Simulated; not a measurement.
Geometry relaxation, with input and output: CsGeI3 (part 1 of 3)

The run: geometry relaxation of CsGeI3 (R3m, 5 atoms in the cell). Method and program: DFT with PBE, PAW plane waves, no spin polarisation.

The structure derives from an entry of the Crystallography Open Database. It belongs to a series of runs on one base structure; here: semilocal partner. Figures and captions count atoms from 1; the log counts them from 0 in places.

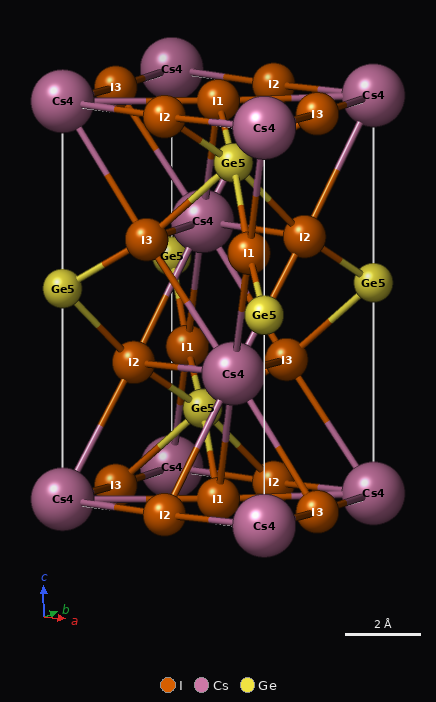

Fig. 1: The input geometry (ball-and-stick view of the cell 3 times as large as that of the calculation, set on its symmetry axes, seen slightly off an axis; atoms are numbered from 1 in the order of the input). Near neighbours in the crystal (not all of them lie inside the picture): I has 4 Cs at 4.21 to 4.34 Å and 2 Ge at 2.77 to 3.28 Å; Cs has 12 I at 4.21 to 4.34 Å; Ge has 6 I at 2.77 to 3.28 Å.

Results in brief

- outcome: converged
- space group (tolerance 0.01 Å): R3m (160)
- electrons treated: 74
- free energy: −32508.7070 eV
- Fermi energy: 4.723 eV
- pressure: −0.01 GPa
- final volume: 233.50 Å³
- electronic character: gap of 1.19 eV
- largest force (length of the vector) at the end: 0.007 eV/Å
- final cell: a = 6.163 Å, b = 6.163 Å, c = 6.163 Å, α = 87.60°, β = 87.60°, γ = 87.60°
- hardware: 2 threads of an Arm (aarch64) CPU, shared host
- wall time: 2.2 min (CPU time 4.4 min)
- peak memory: 0.54 GiB

Notes

Warnings of the run: the structure was made exactly symmetric. Spin-orbit coupling is left out, which matters for I.

The input
```yaml
crystal:
  lattice:
    - [4.20862891, 2.42984849, 3.5615891]
    - [-4.20862891, 2.42984849, 3.5615891]
    - [0.0, -4.85970705, 3.5615891]
  atoms:
    - { symbol: I, position: [0.50693, 0.99874, 0.50693] }
    - { symbol: I, position: [0.50693, 0.50693, 0.99874] }
    - { symbol: I, position: [0.99874, 0.50693, 0.50693] }
    - { symbol: Cs, position: [0.01, 0.01, 0.01] }
    - { symbol: Ge, position: [0.53943, 0.53943, 0.53943] }
  symmetry: { tolerance: 0.0003 }
kpoints:
  mp_grid: { grid: [4, 4, 4], shift: [0, 0, 0] }
magnetization:
  spin_polarized: false
scf:
  occupations: { method: fermi_dirac }
  lower_state_search: "off"
hamiltonian:
  pseudopotentials: { kind: paw }
  xc: pbe
basis:
  ecutwfc: 420
  fft_grid_basis: typed
relax:
  max_steps: 60
  cell: { p_target: 0.0 }
  f_tol: 0.03
output:
  forces: true
  stress: true
  eigenvalues: true
  bader: true
  populations: true
  elf: true
  write_potential: true
  volumetric_format: npy
  dos:
    e_range: [-12, 8]
    de: 0.05
    projected: { site_lists: { Cs: [Cs], Ge: [Ge], I: [I] } }
checkpoint:
  read: saved_state
```

Command:
```bash
dft run input.yaml --threads 2 --pin off --max-ram 2560MiB --backend cpu --events-out ev --progress --plain --runs-dir out
```

Log
```
Warning: crystal.lattice misses the space group found at crystal.symmetry.tolerance 3.0e-4 in a digit that the deck types, which is why this is a warning: making the lattice exact moves one of its numbers by a whole unit of that number's last typed decimal, or more. The operation that it misses by the most changes a squared length by the fraction 1.84e-6. The run uses the lattice that is a stretch of the typed one, with no rotation, onto the one that keeps every operation to a double's rounding (on a very oblique basis the stretch itself rounds by more); the deck's lattice vector that moved farthest moved by 2.74e-6 Å. To run the lattice as typed, set crystal.symmetry.tolerance under 1.83e-6, the least fraction by which an operation that the lattice misses changes a squared length (the same key also sets how far an atom may lie from its image, so lowering it can lose operations that the atoms keep only within it), or set crystal.symmetry.detect: false (a key that needs symmetry detection or time reversal refuses this as the deck is read). crystal.lattice made exact, in Å and degrees: [[4.208627881645989, 2.4298507620534684, 3.5615902450245818], [-4.208627881645989, 2.4298507620534684, 3.5615902450245818], [0.0, -4.8597065591075514, 3.5615868099543957]]. Pasted over the deck's crystal.lattice, beside positions in fractional coordinates, it runs the same cell (given as lengths and angles, that cell in the form's own orientation, a rigid turn of the misfit's size from the one run here, for which a checkpoint.post_process_only pass over this run's state can be refused: where this run relaxes nothing, give such a pass this deck's own crystal.lattice, as typed; behind a relaxation, as crystal.lattice, the state's own cell, identity.cell in its checkpoint.json), and a matrix so pasted ends this notice, except on a very skew basis of the lattice, where the rounding of the pasted numbers themselves can read as a misfit: the cell is then moved again, and that move is told again. The lattice as run is in this notice's lattice.as_run_ang field (Run.prep()["deck_notices"] in Python, the deck_notice line of an events file, deck_notices of dft run --dry-run=json, or deck_notices in record.json in the deck's checkpoint.write directory).
Warning: checkpoint.read: basis.xc_grid differs: saved 1, current 2 (points along each axis for each point of the dense box; where the key is left out runs that use forces, runs that use the stress, dielectric runs by a finite field, finite-displacement phonons, runs of phonons.displacement_patterns under a GGA or a meta-GGA, phonons by method: dfpt, dielectric runs by the response, runs on support functions, runs on PAW files under a meta-GGA or a hybrid on one, runs at kind: all_electron or under a hybrid on a GGA, runs under a text's formulas of a gradient, and runs on PAW files that evaluate rPW86 or Becke's exchange or LYP's correlation can take a finer level, which can go by the root key accuracy; a number is taken as typed: the saved number, typed, holds this deck to the state's level, where the deck is accepted there); the SCF iterates at this deck's level from the saved density; a trajectory continued from that state goes on on another energy surface; basis.xc_grid: 1, typed and accepted, keeps it on the saved one
Engine: dft, aarch64-unknown-linux-gnu
Pseudopotentials: kind: paw
Pseudopotential: I, paw, valence charge 17, recommended cutoff 420 eV (normal), I.paw
Pseudopotential: Cs, paw, valence charge 9, recommended cutoff 420 eV (normal), Cs.paw
Pseudopotential: Ge, paw, valence charge 14, recommended cutoff 420 eV (normal), Ge.paw
Functional definition: PBE
  parameter kappa = 0.804
  parameter beta = 0.06672455060314922
  exchange = pbe_x(kappa = kappa, mu = beta*pi^2/3)
  correlation = pbe_c(beta = beta)
Crystal: 5 atoms, lattice volume = 218.532 Å³
Basis set: ecut = 420 eV, 4259 PW (Γ), exchange–correlation on 90×90×90 points (8 copies of the dense FFT grid, shifted against one another)
Bands: 45, of which v1, the nominal top of the filled ones, is band 37 counted from 1 (36 counted from 0)
Symmetry: 6 space group operations
Space group: R3m (ITA 160), of the structure as read, at distance tolerance 1.8e-3 Å
k-points: 13 of 64 (time reversal used)
Non-local potential: I, projectors of the file, l = 0: 2, l = 1: 2, l = 2: 2, l = 3: 2
Non-local potential: Cs, projectors of the file, l = 0: 3, l = 1: 2, l = 2: 2, l = 3: 2
Non-local potential: Ge, projectors of the file, l = 0: 2, l = 1: 2, l = 2: 3, l = 3: 1
PAW form: soft (Blöchl's): semilocal exchange-correlation on the pseudo side does not see the compensation charge
PAW one-centre angular grid: I, 590 points (default); XC on 64 Gauss nodes
PAW one-centre angular grid: Cs, 194 points (default); XC on 64 Gauss nodes
PAW one-centre angular grid: Ge, 590 points (default); XC on 64 Gauss nodes
Initial density: read from a saved state, or passed on in memory by an earlier SCF of this step, an earlier step, the calling program or the single point that the run made first
Initial wavefunctions: pseudopotential atomic-orbital guess
Functional: x = pbe(κ = 0.804, μ = 0.2195149727645171), c = pbe(β = 0.06672455060314922)
iter 1 solved again at ethr=2.12e-6 eV; its pass at ethr=3.10e-3 eV (dr2=1.57e-3 eV) is discarded
SCF iter   1: F=—  HF=-32508.674943 eV  |F-HF|=—  |Δ(HF+E_count)|=         —  Δρ=7.90e-4  dr2=1.79e-3  ethr=2.12e-6  ⟨swp⟩=2.9  Hψ=3979  notcnv=0
preconditioner: auto → Resta (q_TF=auto, 2.278 Å⁻¹)  ε∞=3.1  [insulator: Δε(μ)=0.864 eV  Ē_g=9.814 eV  σ=0.100 eV  W_gap=0.97  n_scr=32 (ndim 8)  ℏωp=14.2 eV  f_vac=0.105  D(μ)=0.01/eV (n_scr^D=0)  ε∞_Penn≈3.1]
SCF iter   2: F=—  HF=-32508.675293 eV  |F-HF|=—  |Δ(HF+E_count)|=   3.50e-4  Δρ=4.21e-4  dr2=4.30e-4  ethr=2.12e-6  ⟨swp⟩=2.2  Hψ=686  notcnv=0
SCF iter   3: F=—  HF=-32508.675595 eV  |F-HF|=—  |Δ(HF+E_count)|=   3.02e-4  Δρ=7.93e-5  dr2=1.31e-5  ethr=5.81e-7  ⟨swp⟩=2.0  Hψ=792  notcnv=0
SCF iter   4: F=—  HF=-32508.675611 eV  |F-HF|=—  |Δ(HF+E_count)|=   1.59e-5  Δρ=1.88e-5  dr2=1.06e-6  ethr=1.77e-8  ⟨swp⟩=2.0  Hψ=851  notcnv=0
SCF iter   5: F=-32508.675613 eV  HF=-32508.675613 eV  |F-HF|=7.34e-8  |Δ(HF+E_count)|=   1.82e-6  Δρ=5.23e-6  dr2=7.31e-8  ethr=1.35e-10  ⟨swp⟩=13.4  Hψ=4828  notcnv=0
SCF 1 converged in 5 iterations: F = -32508.675613 eV  dr2 = 7.31e-8
  greatest PAW one-centre occupation: 0.999 electrons in one spin orbital (limit 2), on the I atom at site 1 (counted from 0), in its partial waves of l = 2
relax step   1: F+E_penalty+E_count = -32508.67561293 eV  Δ(F+E_penalty+E_count) = +0.000e0 eV  max|allowed force component| = 6.129e-2 eV/Å  Δτ_max = 0.0000 Å  P = +0.715 GPa  Ω = 218.532 Å³  (5 SCF iters, dr2 threshold 1.00e-7 eV, accepted)
Crystal: 5 atoms, lattice volume = 223.013 Å³
Basis set: ecut = 420 eV, 4349 PW (Γ), exchange–correlation on 90×90×90 points (8 copies of the dense FFT grid, shifted against one another)
Initial density: handed on by an earlier stage of this run
Initial wavefunctions: those handed on with the density
iter 1 solved again at ethr=7.33e-6 eV; its pass at ethr=3.10e-3 eV (dr2=5.42e-3 eV) is discarded
SCF iter   1: F=—  HF=-32508.694519 eV  |F-HF|=—  |Δ(HF+E_count)|=         —  Δρ=1.38e-3  dr2=5.72e-3  ethr=7.33e-6  ⟨swp⟩=2.4  Hψ=3127  notcnv=0
preconditioner: auto → Resta (q_TF=auto, 2.270 Å⁻¹)  ε∞=3.1  [insulator: Δε(μ)=0.979 eV  Ē_g=9.772 eV  σ=0.100 eV  W_gap=0.98  n_scr=32 (ndim 8)  ℏωp=14.1 eV  f_vac=0.114  D(μ)=0.01/eV (n_scr^D=0)  ε∞_Penn≈3.1]
SCF iter   2: F=—  HF=-32508.692915 eV  |F-HF|=—  |Δ(HF+E_count)|=   1.60e-3  Δρ=5.75e-4  dr2=8.12e-4  ethr=7.33e-6  ⟨swp⟩=2.0  Hψ=818  notcnv=0
SCF iter   3: F=—  HF=-32508.692694 eV  |F-HF|=—  |Δ(HF+E_count)|=   2.21e-4  Δρ=1.32e-4  dr2=7.55e-5  ethr=1.10e-6  ⟨swp⟩=2.0  Hψ=872  notcnv=0
SCF iter   4: F=—  HF=-32508.692682 eV  |F-HF|=—  |Δ(HF+E_count)|=   1.16e-5  Δρ=4.75e-5  dr2=8.15e-6  ethr=1.02e-7  ⟨swp⟩=2.0  Hψ=870  notcnv=0
SCF iter   5: F=—  HF=-32508.692680 eV  |F-HF|=—  |Δ(HF+E_count)|=   1.87e-6  Δρ=1.87e-5  dr2=9.71e-7  ethr=1.10e-8  ⟨swp⟩=2.1  Hψ=902  notcnv=0
SCF iter   6: F=-32508.692680 eV  HF=-32508.692680 eV  |F-HF|=7.58e-8  |Δ(HF+E_count)|=   1.15e-7  Δρ=7.36e-6  dr2=1.14e-7  ethr=6.76e-10  ⟨swp⟩=13.0  Hψ=4689  notcnv=0
SCF 2 converged in 6 iterations: F = -32508.692680 eV  dr2 = 1.14e-7
relax step   2: F+E_penalty+E_count = -32508.69268041 eV  Δ(F+E_penalty+E_count) = -1.707e-2 eV  max|allowed force component| = 7.618e-2 eV/Å  Δτ_max = 0.0275 Å  P = +0.330 GPa  Ω = 223.013 Å³  energy of the carried Pulay correction = -3.286e-4 eV  (6 SCF iters, dr2 threshold 5.00e-7 eV, accepted)
Crystal: 5 atoms, lattice volume = 229.376 Å³
Basis set: ecut = 420 eV, 4501 PW (Γ), exchange–correlation on 90×90×90 points (8 copies of the dense FFT grid, shifted against one another)
iter 1 solved again at ethr=4.76e-6 eV; its pass at ethr=3.10e-3 eV (dr2=3.52e-3 eV) is discarded
SCF iter   1: F=—  HF=-32508.704338 eV  |F-HF|=—  |Δ(HF+E_count)|=         —  Δρ=1.19e-3  dr2=3.61e-3  ethr=4.76e-6  ⟨swp⟩=2.5  Hψ=3120  notcnv=0
preconditioner: auto → Resta (q_TF=auto, 2.259 Å⁻¹)  ε∞=3.0  [insulator: Δε(μ)=1.092 eV  Ē_g=9.722 eV  σ=0.100 eV  W_gap=0.99  n_scr=32 (ndim 8)  ℏωp=13.9 eV  f_vac=0.127  D(μ)=0.00/eV (n_scr^D=0)  ε∞_Penn≈3.0]
SCF iter   2: F=—  HF=-32508.703235 eV  |F-HF|=—  |Δ(HF+E_count)|=   1.10e-3  Δρ=5.54e-4  dr2=9.65e-4  ethr=4.76e-6  ⟨swp⟩=2.5  Hψ=832  notcnv=0
SCF iter   3: F=—  HF=-32508.702850 eV  |F-HF|=—  |Δ(HF+E_count)|=   3.85e-4  Δρ=1.09e-4  dr2=8.42e-5  ethr=1.30e-6  ⟨swp⟩=2.0  Hψ=852  notcnv=0
SCF iter   4: F=—  HF=-32508.702802 eV  |F-HF|=—  |Δ(HF+E_count)|=   4.83e-5  Δρ=5.78e-5  dr2=9.51e-6  ethr=1.14e-7  ⟨swp⟩=2.0  Hψ=871  notcnv=0
SCF iter   5: F=—  HF=-32508.702798 eV  |F-HF|=—  |Δ(HF+E_count)|=   3.40e-6  Δρ=2.12e-5  dr2=1.30e-6  ethr=1.29e-8  ⟨swp⟩=2.0  Hψ=938  notcnv=0
SCF iter   6: F=-32508.702798 eV  HF=-32508.702798 eV  |F-HF|=6.99e-8  |Δ(HF+E_count)|=   1.24e-7  Δρ=5.93e-6  dr2=8.69e-8  ethr=5.15e-10  ⟨swp⟩=13.6  Hψ=4623  notcnv=0
SCF 3 converged in 6 iterations: F = -32508.702798 eV  dr2 = 8.69e-8
relax step   3: F+E_penalty+E_count = -32508.70279836 eV  Δ(F+E_penalty+E_count) = -1.012e-2 eV  max|allowed force component| = 5.448e-2 eV/Å  Δτ_max = 0.0305 Å  P = +0.034 GPa  Ω = 229.376 Å³  energy of the carried Pulay correction = -7.840e-4 eV  (6 SCF iters, dr2 threshold 3.81e-7 eV, accepted)
Crystal: 5 atoms, lattice volume = 232.291 Å³
Basis set: ecut = 420 eV, 4549 PW (Γ), exchange–correlation on 90×90×90 points (8 copies of the dense FFT grid, shifted against one another)
iter 1 solved again at ethr=1.34e-6 eV; its pass at ethr=3.10e-3 eV (dr2=9.89e-4 eV) is discarded
SCF iter   1: F=—  HF=-32508.705274 eV  |F-HF|=—  |Δ(HF+E_count)|=         —  Δρ=7.47e-4  dr2=1.01e-3  ethr=1.34e-6  ⟨swp⟩=2.2  Hψ=3309  notcnv=0
preconditioner: auto → Resta (q_TF=auto, 2.255 Å⁻¹)  ε∞=3.0  [insulator: Δε(μ)=1.137 eV  Ē_g=9.704 eV  σ=0.100 eV  W_gap=0.99  n_scr=32 (ndim 8)  ℏωp=13.8 eV  f_vac=0.134  D(μ)=0.00/eV (n_scr^D=0)  ε∞_Penn≈3.0]
SCF iter   2: F=—  HF=-32508.704998 eV  |F-HF|=—  |Δ(HF+E_count)|=   2.76e-4  Δρ=3.83e-4  dr2=3.44e-4  ethr=1.34e-6  ⟨swp⟩=1.1  Hψ=586  notcnv=0
SCF iter   3: F=—  HF=-32508.704879 eV  |F-HF|=—  |Δ(HF+E_count)|=   1.19e-4  Δρ=5.83e-5  dr2=9.89e-6  ethr=4.65e-7  ⟨swp⟩=2.0  Hψ=774  notcnv=0
SCF iter   4: F=—  HF=-32508.704853 eV  |F-HF|=—  |Δ(HF+E_count)|=   2.58e-5  Δρ=1.90e-5  dr2=1.61e-6  ethr=1.34e-8  ⟨swp⟩=2.1  Hψ=871  notcnv=0
SCF iter   5: F=—  HF=-32508.704853 eV  |F-HF|=—  |Δ(HF+E_count)|=   4.64e-7  Δρ=7.80e-6  dr2=2.08e-7  ethr=2.18e-9  ⟨swp⟩=2.0  Hψ=872  notcnv=0
SCF iter   6: F=-32508.704852 eV  HF=-32508.704852 eV  |F-HF|=1.53e-8  |Δ(HF+E_count)|=   1.02e-7  Δρ=2.37e-6  dr2=1.09e-8  ethr=2.51e-10  ⟨swp⟩=12.4  Hψ=4321  notcnv=0
SCF 4 converged in 6 iterations: F = -32508.704852 eV  dr2 = 1.09e-8
relax step   4: F+E_penalty+E_count = -32508.70485249 eV  Δ(F+E_penalty+E_count) = -2.054e-3 eV  max|allowed force component| = 6.694e-3 eV/Å  Δτ_max = 0.0152 Å  P = +0.000 GPa  Ω = 232.291 Å³  energy of the carried Pulay correction = -9.884e-4 eV  (6 SCF iters, dr2 threshold 1.86e-7 eV, accepted)
Crystal: 5 atoms, lattice volume = 233.146 Å³
Basis set: ecut = 420 eV, 4567 PW (Γ), exchange–correlation on 90×90×90 points (8 copies of the dense FFT grid, shifted against one another)
iter 1 solved again at ethr=1.91e-7 eV; its pass at ethr=3.10e-3 eV (dr2=1.41e-4 eV) is discarded
SCF iter   1: F=—  HF=-32508.705347 eV  |F-HF|=—  |Δ(HF+E_count)|=         —  Δρ=1.86e-4  dr2=1.05e-4  ethr=1.91e-7  ⟨swp⟩=3.8  Hψ=3016  notcnv=0
preconditioner: auto → Resta (q_TF=auto, 2.253 Å⁻¹)  ε∞=3.0  [insulator: Δε(μ)=1.159 eV  Ē_g=9.698 eV  σ=0.100 eV  W_gap=0.99  n_scr=32 (ndim 8)  ℏωp=13.8 eV  f_vac=0.136  D(μ)=0.00/eV (n_scr^D=0)  ε∞_Penn≈3.0]
SCF iter   2: F=—  HF=-32508.705322 eV  |F-HF|=—  |Δ(HF+E_count)|=   2.40e-5  Δρ=9.76e-5  dr2=3.03e-5  ethr=1.42e-7  ⟨swp⟩=2.0  Hψ=708  notcnv=0
SCF iter   3: F=—  HF=-32508.705315 eV  |F-HF|=—  |Δ(HF+E_count)|=   7.46e-6  Δρ=2.00e-5  dr2=1.96e-6  ethr=4.09e-8  ⟨swp⟩=2.0  Hψ=878  notcnv=0
SCF iter   4: F=—  HF=-32508.705289 eV  |F-HF|=—  |Δ(HF+E_count)|=   2.63e-5  Δρ=8.24e-6  dr2=2.49e-7  ethr=2.65e-9  ⟨swp⟩=2.4  Hψ=1023  notcnv=0
SCF iter   5: F=—  HF=-32508.705289 eV  |F-HF|=—  |Δ(HF+E_count)|=   3.93e-8  Δρ=3.52e-6  dr2=2.69e-8  ethr=3.36e-10  ⟨swp⟩=2.0  Hψ=869  notcnv=0
SCF iter   6: F=-32508.705289 eV  HF=-32508.705289 eV  |F-HF|=2.67e-9  |Δ(HF+E_count)|=   8.80e-9  Δρ=8.92e-7  dr2=2.13e-9  ethr=2.65e-11  ⟨swp⟩=11.1  Hψ=3880  notcnv=0
SCF 5 converged in 6 iterations: F = -32508.705289 eV  dr2 = 2.13e-9
  greatest PAW one-centre occupation: 0.999 electrons in one spin orbital (limit 2), on the I atom at site 2 (counted from 0), in its partial waves of l = 2
relax step   5: F+E_penalty+E_count = -32508.70528872 eV  Δ(F+E_penalty+E_count) = -4.362e-4 eV  max|allowed force component| = 6.806e-3 eV/Å  Δτ_max = 0.0033 Å  P = -0.013 GPa  Ω = 233.146 Å³  energy of the carried Pulay correction = -1.048e-3 eV  (6 SCF iters, dr2 threshold 1.96e-8 eV, accepted)
Crystal: 5 atoms, lattice volume = 233.651 Å³
iter 1 solved again at ethr=4.49e-7 eV; its pass at ethr=3.10e-3 eV (dr2=3.32e-4 eV) is discarded
SCF iter   1: F=—  HF=-32508.705793 eV  |F-HF|=—  |Δ(HF+E_count)|=         —  Δρ=2.32e-4  dr2=2.13e-4  ethr=4.49e-7  ⟨swp⟩=3.6  Hψ=3038  notcnv=0
preconditioner: auto → Resta (q_TF=auto, 2.253 Å⁻¹)  ε∞=3.0  [insulator: Δε(μ)=1.180 eV  Ē_g=9.695 eV  σ=0.100 eV  W_gap=0.99  n_scr=44 (ndim 8)  ℏωp=13.7 eV  f_vac=0.138  D(μ)=0.00/eV (n_scr^D=0)  ε∞_Penn≈3.0]
SCF iter   2: F=—  HF=-32508.705745 eV  |F-HF|=—  |Δ(HF+E_count)|=   4.86e-5  Δρ=1.19e-4  dr2=5.79e-5  ethr=2.88e-7  ⟨swp⟩=2.0  Hψ=656  notcnv=0
SCF iter   3: F=—  HF=-32508.705729 eV  |F-HF|=—  |Δ(HF+E_count)|=   1.63e-5  Δρ=2.29e-5  dr2=2.26e-6  ethr=7.83e-8  ⟨swp⟩=2.0  Hψ=826  notcnv=0
SCF iter   4: F=—  HF=-32508.705707 eV  |F-HF|=—  |Δ(HF+E_count)|=   2.20e-5  Δρ=9.34e-6  dr2=2.83e-7  ethr=3.06e-9  ⟨swp⟩=2.0  Hψ=1081  notcnv=0
SCF iter   5: F=—  HF=-32508.705707 eV  |F-HF|=—  |Δ(HF+E_count)|=   1.17e-7  Δρ=2.49e-6  dr2=1.52e-8  ethr=3.82e-10  ⟨swp⟩=2.0  Hψ=1068  notcnv=0
SCF iter   6: F=—  HF=-32508.705707 eV  |F-HF|=—  |Δ(HF+E_count)|=   3.18e-8  Δρ=1.11e-6  dr2=2.23e-9  ethr=2.05e-11  ⟨swp⟩=2.0  Hψ=872  notcnv=0
SCF iter   7: F=—  HF=-32508.705707 eV  |F-HF|=—  |Δ(HF+E_count)|=   1.08e-9  Δρ=3.09e-7  dr2=1.83e-10  ethr=3.01e-12  ⟨swp⟩=2.0  Hψ=866  notcnv=0
SCF iter   8: F=-32508.705707 eV  HF=-32508.705707 eV  |F-HF|=2.91e-11  |Δ(HF+E_count)|=  6.55e-10  Δρ=9.60e-8  dr2=2.48e-11  ethr=1.00e-12  ⟨swp⟩=8.4  Hψ=3068  notcnv=0
SCF 6 converged in 8 iterations: F = -32508.705707 eV  dr2 = 2.48e-11
relax step   6: F+E_penalty+E_count = -32508.70570667 eV  Δ(F+E_penalty+E_count) = -4.179e-4 eV  max|allowed force component| = 7.104e-3 eV/Å  Δτ_max = 0.0089 Å  P = -0.017 GPa  Ω = 233.651 Å³  energy of the carried Pulay correction = -1.083e-3 eV  (8 SCF iters, accepted)
Crystal: 5 atoms, lattice volume = 233.504 Å³
iter 1 solved again at ethr=6.76e-7 eV; its pass at ethr=3.10e-3 eV (dr2=5.00e-4 eV) is discarded
```
